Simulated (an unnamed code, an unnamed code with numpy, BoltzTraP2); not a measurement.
# Rb2Te: polar coupling, polarons and model mobilities

Aim: how strongly do carriers in Rb2Te couple to the lattice, and what mobility can be expected? The cell was relaxed beforehand at this level; its volume lies 10.1 % under that of the starting entry.

Program: the unnamed code. Level of theory: DFT LDA, scalar-relativistic, plane waves, PAW. Results are calculated unless marked as measured.

**1. The structure**

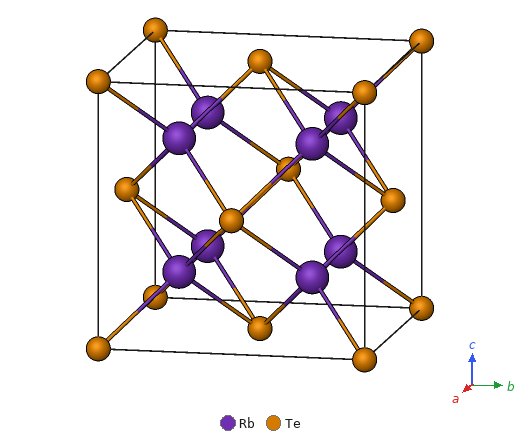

Start, viewed slightly off an axis; rubidium purple, tellurium orange. This picture shows the conventional cell, with its axes. Some periodic images of atoms are drawn too.

**2. Tight relaxation**

The runs that follow take small differences, which need a base closer to rest than an ordinary relaxation gives.

Input file input.yaml:

```yaml
crystal:
  lattice:
    - [0.0, 4.1347272995, 4.1347272995]
    - [4.1347272995, 0.0, 4.1347272995]
    - [4.1347272995, 4.1347272995, 0.0]
  atoms:
    - { symbol: Rb, position: [0.25, 0.25, 0.25] }
    - { symbol: Rb, position: [0.75, 0.75, 0.75] }
    - { symbol: Te, position: [0.0, 0.0, 0.0] }
kpoints:
  mp_grid: { grid: [6, 6, 6] }
hamiltonian:
  xc: lda
scf:
  occupations: { method: fixed }
output:
  forces: true
  stress: true
  eigenvalues: true
relax:
  adjacent_minimum: "off"
  f_tol: 0.001
  max_steps: 60
  cell: { stress_tol: 0.01 }
```

On the command line:

```bash
$ dft run input.yaml --threads 2 --pin off --max-ram 5120MiB --backend cpu --events-out ev --progress --plain --runs-dir out
```

Numbers of over 12 decimals in the logs are rounded to 6 here.

Log:

```text
Engine: dft, aarch64-unknown-linux-gnu
Pseudopotentials: kind: paw
Pseudopotential: Rb, paw, valence charge 9, recommended cutoff 420 eV (normal), Rb.paw
Pseudopotential: Te, paw, valence charge 16, recommended cutoff 420 eV (normal), Te.paw
Functional definition: SPW92
  exchange = slater_x
  correlation = pw_c
Crystal: 3 atoms, lattice volume = 141.374 Å³
Basis set: ecut = 420 eV, 2733 PW (Γ)
[...]
F+E_penalty+E_count = -13171.76710267 eV   max|allowed force component| = 1.388e-16 eV/Å   (the final SCF, on the basis selected at the relaxed cell)
  cell:  # Å, volume = 141.1064 Å³
    - [0, 4.132113, 4.132113]
    - [4.132113, 0, 4.132113]
    - [4.132113, 4.132113, 0]
  atoms:
    - { symbol: Rb, position: [0.250000, 0.250000, 0.250000] }
    - { symbol: Rb, position: [0.75, 0.75, 0.75] }
    - { symbol: Te, position: [0, 0, 0] }
[key lines of the parts left out:]
SCF converged after 5 iterations
Free energy (F): -13171.767103 eV
Fermi energy:    3.229941 eV
P = ⅓ Tr σ = -0.0001 GPa (-0.001 kbar)
```

The job ended after 6.1 s (2 threads of Arm Neoverse V1, shared host; peak memory 0.38 GiB; 12 s of CPU time).

Little changed from the start: no atom moved by 0.005 Å and no cell edge by 0.1 %.

Numbers from this step:

* free energy: -13171.7671 eV
* pressure: -6.05e-5 GPa
* energy per atom: -4390.5890 eV
* volume per atom: 47.04 Å³
* VBM k: 0, -0.5, -0.5
* CBM k: 0, 0, 0
* gap on the ground-state mesh: 1.807 eV
* direct gap on the ground-state mesh: 2.125 eV

**3. Curvature at the band edges**

The curvature is taken from levels at small steps around each extremum, in 13 directions and at two step lengths.

Input file input.yaml:

```yaml
crystal:
  lattice:
    - [0.0, 4.1321133754, 4.1321133754]
    - [4.1321133754, 0.0, 4.1321133754]
    - [4.1321133754, 4.1321133754, 0.0]
  atoms:
    - { symbol: Rb, position: [0.25, 0.25, 0.25] }
    - { symbol: Rb, position: [0.75, 0.75, 0.75] }
    - { symbol: Te, position: [0.0, 0.0, 0.0] }
kpoints:
  mp_grid: { grid: [6, 6, 6] }
hamiltonian:
  xc: lda
scf:
  occupations: { method: gaussian, width: 0.01 }
  n_extra_bands: 9
output:
  eigenvalues: true
  eigenstates:
    kpoints:
      - [0.0, 0.0, 0.0]
      - [0.0, 0.00526117, 0.00526117]
      - [0.00526117, 0.0, 0.00526117]
      - [0.00526117, 0.00526117, 0.0]
      - [0.003720209, 0.003720209, 0.007440418]
      - [-0.003720209, 0.003720209, 0.0]
      - [0.003720209, 0.007440418, 0.003720209]
      - [-0.003720209, 0.0, 0.003720209]
      [... 151 more points cut here ...]
checkpoint:
  read: start.run
  write: ck
  compress: false
  write_wavefunctions: false
  write_every: 100000
```

Log:

```text
[...]
Crystal: 3 atoms, lattice volume = 141.106 Å³
Basis set: ecut = 420 eV, 2733 PW (Γ)
Bands: 26, of which v1, the nominal top of the filled ones, is band 17 counted from 1 (16 counted from 0)
Symmetry: 48 space group operations
[...]
k-points: 16 of 216
[...]
--- Band table (eV; the first three rows and the last of 16) ---
  k-point 0: bands = [... 13 lower, -5.5185, 2.9114, 2.9114, 2.9114, 5.0368, 7.4449, 7.4449, 9.7225, ... 5 higher]
  k-point 1: bands = [... 13 lower, -5.4253, 2.7334, 2.9564, 2.9564, 5.5937, 7.5073, 7.5073, 9.0397, ... 5 higher]
  k-point 2: bands = [... 13 lower, -5.2661, 2.5643, 3.0493, 3.0493, 6.5316, 7.7040, 7.7040, 8.0565, ... 5 higher]
  k-point 15: bands = [... 13 lower, -5.1408, 2.5101, 2.9744, 3.2227, 6.1509, 7.4431, 8.1974, 8.8243, ... 5 higher]
[key lines of the parts left out:]
SCF converged after 2 iterations
Free energy (F): -13171.767103 eV
Fermi energy:    4.133438 eV
```

Wall time 12 s (2 threads); peak memory 0.51 GiB; 24 s of CPU time.

Numbers from this step:

```yaml
gap: 1.807 eV
least_direct_gap_at_the_extrema: 2.125 eV
```

Principal masses from central differences at 0.008 and 0.03 1/Å; none where several bands meet, where no mass tensor could be fitted or where the gap at the point is too small for a parabola. Band extrema:

| band | point | k1 | k2 | k3 | valleys in the zone | degeneracy | E - E_VBM (eV) | direct gap there (eV) | m1 (m_e) | m2 (m_e) | m3 (m_e) | DOS mass of one valley (m_e) | conductivity mass (m_e) | non-parabolicity (1/eV) |
| --- | --- | --- | --- | --- | --- | --- | --- | --- | --- | --- | --- | --- | --- | --- |
| conduction | Γ | 0 | 0 | 0 | 1 | 1 | 1.807 | 2.125 | 0.277 | 0.277 | 0.277 | 0.277 | 0.277 | - |
| conduction | X | 0 | -0.5 | -0.5 | 3 | 1 | 2.805 | 2.805 | 0.623 | 1.57 | 1.57 | 1.16 | 1.04 | - |
| valence | X | 0 | -0.5 | -0.5 | 3 | 2 | 0 | 2.805 | - | - | - | - | - | - |

The refined gap is 1.807 eV, within a few meV of the value on the ground-state mesh. Spin–orbit coupling is left out, and with these heavy atoms it can move the edges and change the masses.

**4. Deformation potentials**

Levels of different cells share no zero. Differences between bands need none; single edges are taken against the potential at the nuclei and a deep semicore band.

This step: DFT LDA, scalar-relativistic, plane waves, PAW (unnamed code with numpy post-processing).

Numbers from this step:

```
bulk modulus                            : 15.1 GPa
conduction volume potential             : -1.497 eV, from the deepest semicore band
valence volume potential                : -0.016 eV, from the deepest semicore band
C11                                     : 23.3 GPa
C12                                     : 10.9 GPa
C44                                     : 5.7 GPa
volume deformation potential of the gap : -1.481 eV, dE_gap/dlnV
pressure coefficient of the gap         : 98.2 meV/GPa
```

Central differences at +-0.005; hydro per unit volume strain; trig: xy = yz = xz; mean over a degenerate set; potential at the nuclei: smooth potential under a Gaussian of 0.2 Å, mean over atoms; neither reference gives absolute potentials. Deformation, by row:

| strain | band | point | kx (Å⁻¹) | ky (Å⁻¹) | kz (Å⁻¹) | dE/d(strain), from the electrostatic potential at the nuclei (eV) | the same from the deepest semicore band (eV) | lowest branch less the mean (eV) | highest branch less the mean (eV) |
| --- | --- | --- | --- | --- | --- | --- | --- | --- | --- |
| hydro | conduction | Γ | 0 | 0 | 0 | -0.474 | -1.497 | - | - |
| hydro | valence | X | -0.76 | 0 | 0 | 1.007 | -0.016 | 0 | 0 |
| zz | conduction | Γ | 0 | 0 | 0 | -0.485 | -1.508 | - | - |
| zz | valence | X | -0.76 | 0 | 0 | 0.616 | -0.407 | -0.358 | 0.358 |
| zz | valence | X | 0 | 0 | -0.76 | 1.757 | 0.734 | 0 | 0 |
| trig | conduction | Γ | 0 | 0 | 0 | -0.001 | 0.016 | - | - |
| trig | valence | X | -0.76 | 0 | 0 | 0.001 | 0.018 | -1.54 | 1.54 |

One per cent more volume, by uniform scaling, moves the gap of 1.81 eV by -15 meV.

**5. Linear response at Γ**

The response to fields and displacements at Γ gives ε∞, the Born charges and the optical modes.

This step: DFT LDA, scalar-relativistic, plane waves, PAW (unnamed code).

input.yaml, the sections that differ from step 3:

```yaml
scf:
  occupations: { method: fixed }
output:
  eigenvalues: true
phonons:
  method: dfpt
  dielectric: true
  rigid_motions: translations
# crystal, kpoints, hamiltonian: as in step 3
# checkpoint: removed
```

Log:

```text
[...]
Crystal: 3 atoms, lattice volume = 141.106 Å³
Basis set: ecut = 420 eV, 2733 PW (Γ), exchange–correlation on 80×80×80 points (8 copies of the dense FFT grid, shifted against one another)
Bands: 21, of which v1, the nominal top of the filled ones, is band 17 counted from 1 (16 counted from 0)
Symmetry: 48 space group operations
k-points: 46 of 216 (irreducible under 4 space group operations, time reversal used)
[...]
optical modes at Γ + LO–TO along q̂ = [1.0000, 0.0000, 0.0000]:
      ω (cm⁻¹)  modes    IR ((D/Å)²/amu)
[...]
optical modes at Γ + LO–TO along q̂ = [0.0000, 1.0000, 0.0000]:
      ω (cm⁻¹)  modes    IR ((D/Å)²/amu)
[...]
113.69      1             1.1227
  optical modes at Γ + LO–TO along q̂ = [0.0000, 0.0000, 1.0000]:
      ω (cm⁻¹)  modes    IR ((D/Å)²/amu)
         75.92      3             0.0000
         90.81      2             2.2454
        113.69      1             1.1227
[key lines of the parts left out:]
SCF converged after 8 iterations
Free energy (F): -13171.767103 eV
Fermi energy:    3.229942 eV
```

Run time: 66 s. Hardware: 2 threads; peak memory 0.85 GiB; 2.1 min of CPU time.

Numbers from this step:

```yaml
vbm_k: -0.5, 0, -0.5
point_group: m-3m
```

ε∞:

```
3.63 0.00 0.00
0.00 3.63 0.00
0.00 0.00 3.63
```

ε₀ (ions relaxed, fixed cell):

```
5.68 0.00 0.00
0.00 5.68 0.00
0.00 0.00 5.68
```

Born charge (rows field, columns displacement) (e), principal values of the symmetric part by kind of site:

| atom | atoms with these values | low | middle | high | mean |
| --- | --- | --- | --- | --- | --- |
| Rb1 | 2 | 0.94 | 0.94 | 0.94 | 0.94 |
| Te3 | 1 | -1.89 | -1.89 | -1.89 | -1.89 |

In full for Te3:

```
-1.89  0.00  0.00
 0.00 -1.89  0.00
 0.00  0.00 -1.89
```

Transverse modes. Infrared lines, with heights relative to the strongest:

| position (cm⁻¹) | label | IR intensity ((D/A)^2/amu), degenerate modes summed, relative |
| --- | --- | --- |
| 76 | T2g | 0.0 |
| 91 | T1u | 100 |

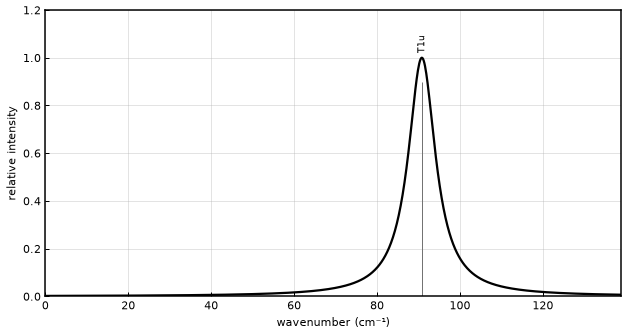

The infrared spectrum, broadened with Lorentzians of width 8 cm⁻¹; bars mark the lines.

No LO-TO term; unit eigenvectors of the mass-weighted matrix. Modes at Γ, with each element's share of the kinetic energy:

| mode | frequency (cm⁻¹) | symmetry | Rb % | Te % |
| --- | --- | --- | --- | --- |
| 1 | 0.0 | T1u | 57 | 43 |
| 2 | 0.0 | T1u | 57 | 43 |
| 3 | 0.0 | T1u | 57 | 43 |
| 4 | 75.9 | T2g | 100 | 0 |
| 5 | 75.9 | T2g | 100 | 0 |
| 6 | 75.9 | T2g | 100 | 0 |
| 7 | 90.8 | T1u | 43 | 57 |
| 8 | 90.8 | T1u | 43 | 57 |
| 9 | 90.8 | T1u | 43 | 57 |

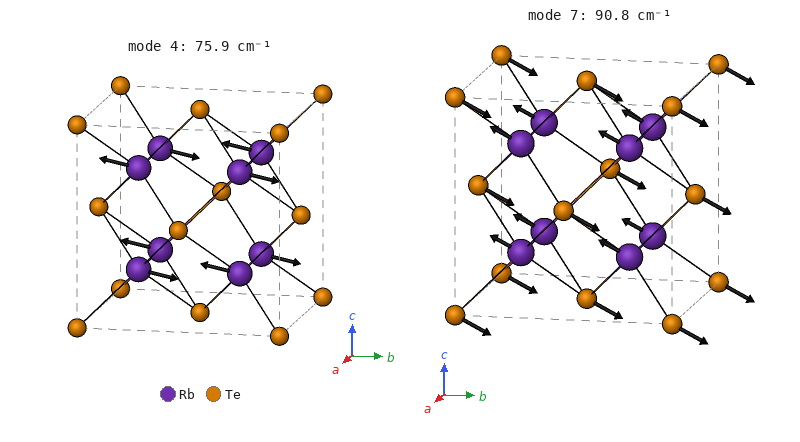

Displacement patterns of modes 4 and 7 at Γ; arrows are exaggerated. Some periodic images of atoms are drawn too.

The ions raise the dielectric constant from 3.63 to 5.68, as means over the axes. At Γ itself the modes leave out the LO-TO term; with it the longitudinal polar modes lie above their transverse partners.

**6. Polaron and mobility models**

The masses and dielectric data now enter closed formulas: Feynman's polaron for polar coupling, and, with the potentials and the stiffness, relaxation times for acoustic, polar and impurity scattering.

This step: DFT LDA, scalar-relativistic, plane waves, PAW (unnamed code with numpy post-processing).

Numbers from this step:

```yaml
electron_hydrogenic_level: 117 meV, effective-mass donor or acceptor, conductivity mass and static constant
electron_bohr_radius: 10.9 Å
```

Parabolic valleys; elastic rates added, polar scattering with in-scattering (Rode's ladder). Electrons at 300 K, model:

| n = N_ionised (cm^-3) | mobility (cm²/Vs) | \|S\| (uV/K) | conductivity (S/cm) | power factor (uW/cm K²) |
| --- | --- | --- | --- | --- |
| 1.00e15 | 102 | 947 | 0.0163 | 0.0146 |
| 1.00e16 | 100 | 750 | 0.161 | 0.0904 |
| 1.00e17 | 94.9 | 557 | 1.52 | 0.472 |
| 1.00e18 | 83.2 | 367 | 13.3 | 1.8 |
| 1.00e19 | 75 | 178 | 120 | 3.82 |
| 1.00e20 | 64.7 | 54 | 1040 | 2.97 |

Isotropic Froehlich model, one effective LO mode; binding, v, w, mass and radius near 0 K, while the mobility takes v and w at 300 K. Polarons, by row:

| carrier | Froehlich alpha | alpha hw (meV) | Feynman binding energy (meV) | v | w | model mass v²/w² (band masses) | radius (Å) | Hellwarth mobility at 300 K (cm²/Vs) |
| --- | --- | --- | --- | --- | --- | --- | --- | --- |
| electron | 1.63 | 23 | 23.6 | 3.14 | 2.73 | 1.33 | 61.3 | 77.6 |
| hole | 7.04 | 99.2 | 116 | 5.96 | 1.55 | 14.8 | 5.32 | 0.338 |

300 K, model. Mobility, electron, mobility against carriers:

| carriers (cm^-3) | mobility, electron, mobility (cm²/Vs) |
| --- | --- |
| 1.0e15 | 102 |
| 1.0e16 | 100 |
| 1.0e17 | 94.9 |
| 1.0e18 | 83.2 |
| 1.0e19 | 75 |
| 1.0e20 | 64.7 |

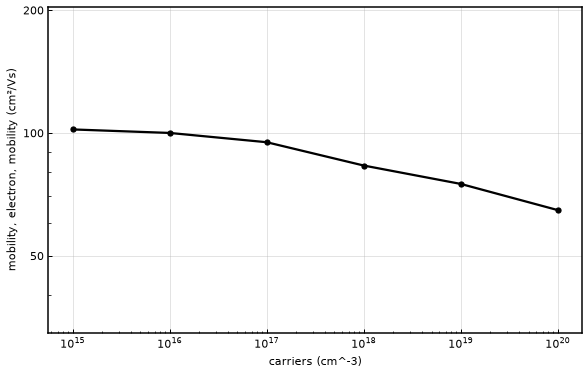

Mobility, electron, mobility against carriers.

Models at n = N_ionised = 1e16 cm^-3; no intervalley or optical deformation scattering. Electron mobility against temperature; values in cm²/Vs:

| temperature (K) | Hellwarth polaron | acoustic | polar optical | impurity | total |
| --- | --- | --- | --- | --- | --- |
| 100 | 181 | 80200 | 351 | 4580 | 277 |
| 150 | 122 | 43700 | 185 | 7100 | 169 |
| 200 | 98.7 | 28400 | 138 | 9830 | 131 |
| 300 | 77.6 | 15500 | 103 | 15800 | 100 |
| 400 | 66.9 | 10000 | 87.2 | 22400 | 85.5 |
| 500 | 60.1 | 7190 | 77.6 | 29500 | 76.1 |
| 700 | 51.3 | 4340 | 65.5 | 44900 | 64 |

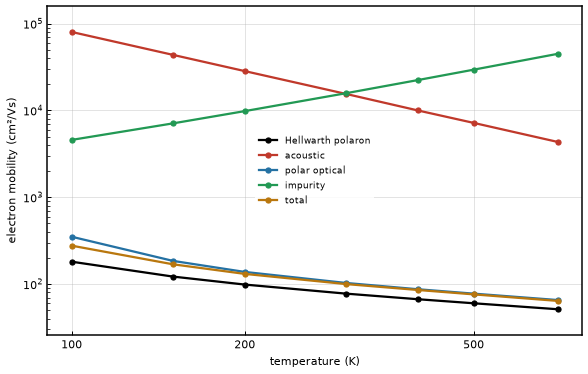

Electron mobility, plotted against temperature.

Models at n = N_ionised = 1e16 cm^-3; no intervalley or optical deformation scattering. Hole mobility, Hellwarth polaron against temperature:

| temperature (K) | hole mobility, Hellwarth polaron (cm²/Vs) |
| --- | --- |
| 100 | 0.47 |
| 150 | 0.351 |
| 200 | 0.335 |
| 300 | 0.338 |
| 400 | 0.342 |
| 500 | 0.343 |
| 700 | 0.336 |

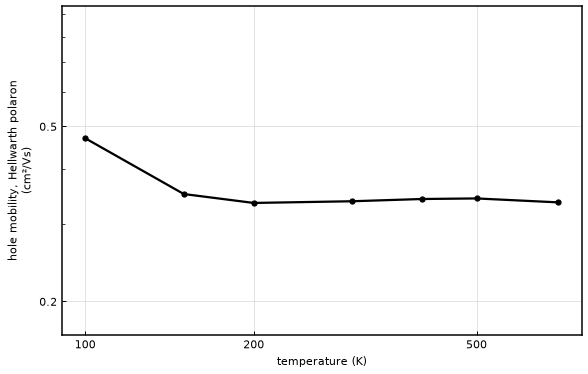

Hole mobility, Hellwarth polaron, plotted against temperature.

Formulas: α = (e²/4πε₀ħ)(1/ε∞ − 1/ε₀)√(m/2ħω) with the density-of-states mass of one valley; Feynman's variational v and w at temperature (Ōsaka), with Hellwarth's mobility on the conductivity mass; acoustic rate ∝ D² kT g(E)/C; Brooks–Herring impurities; elastic rates added at each energy, and the polar term solved with its in-scattering on Rode's ladder of energies E ± ħω; hydrogenic level 13.6 eV · m/ε₀² on the conductivity mass. The relaxation-time rows were computed again from the same inputs, since a first pass had left out the in-scattering and read low.

The models took:

| Quantity | Value |
| --- | --- |
| masses from | DFT LDA, scalar-relativistic, plane waves, PAW  |
| coupling from | DFT LDA, scalar-relativistic, plane waves, PAW  |
| ε∞ | 3.626  |
| ε static | 5.684  |
| LO energy | 14.1 meV, effective (Hellwarth-Biaggio B) |
| longitudinal modulus | 23 GPa |
| potential reference | deepest semicore band  |
| electron DOS mass | 0.277 m_e, one valley and band |
| electron conductivity mass | 0.277 m_e |
| electron valleys or bands | 1  |
| electron deformation potential | 1.5 eV (0.5 at least) |
| hole DOS mass | 5.15 m_e, one valley and band |
| hole conductivity mass | 5.34 m_e |
| hole valleys or bands | 6  |

**7. What came out**

```yaml
electron_polaron: α = 1.63, binding 23.6 meV, Hellwarth mobility (polar modes) 77.6 cm²/Vs at 300 K
hole_polaron: α = 7.04, binding 116 meV, Hellwarth mobility (polar modes) 0.338 cm²/Vs at 300 K
electron_mobility_model_300_k_1e17_cm_minus3: 94.9 cm²/Vs
electron_hydrogenic_level: 117 meV, effective-mass donor or acceptor, conductivity mass and static constant
electron_bohr_radius: 10.9 Å
```

What this shows: The relaxation-time mobilities include in-scattering, computed again from the inputs after a first pass without it. The electron couples with intermediate strength, and forms a large polaron of raised mass. The hole couples strongly (α over 6): the continuum model fails near the lattice spacing, and a small polaron is likely. No relaxation-time mobility is given for the hole: its polar coupling is too strong for a scattering picture. The continuum model cannot tell whether a carrier traps itself on a few atoms, as holes do in many halides and oxides. Two models stand side by side: the polaron model dresses the carrier and counts polar modes alone, while the relaxation-time model keeps the bare mass and adds acoustic and impurity scattering, so their mobilities need not agree. Hellwarth's formula also reads low where kT is well under the phonon energy, by about 3kT/2ħω. For electrons at 300 K and 1e16 cm⁻³ the polar optical scattering limits the model's mobility. These are closed-form models on parabolic, isotropic bands, good for trends. They leave out intervalley, optical deformation and piezoelectric scattering, so where polar coupling is weak the mobilities can be several times too high, for holes up to ten times. Semilocal functionals usually give gaps that are too small, and light masses that are too light along with them. Spin–orbit coupling is left out, which can shift and split bands of the heavier elements.

[Launcher and loader lines and one remark on files are left out of these logs.]

[Logs are printed without paths, hosts, clocks, repeated set-up lines and the standing remarks that a program may print on its own settings, such as how far it seeks lower states.]

[Hosts, paths, dates, database ids (printed as entryN), source tags and the programs' standing remarks are cut or masked in the printed files.]
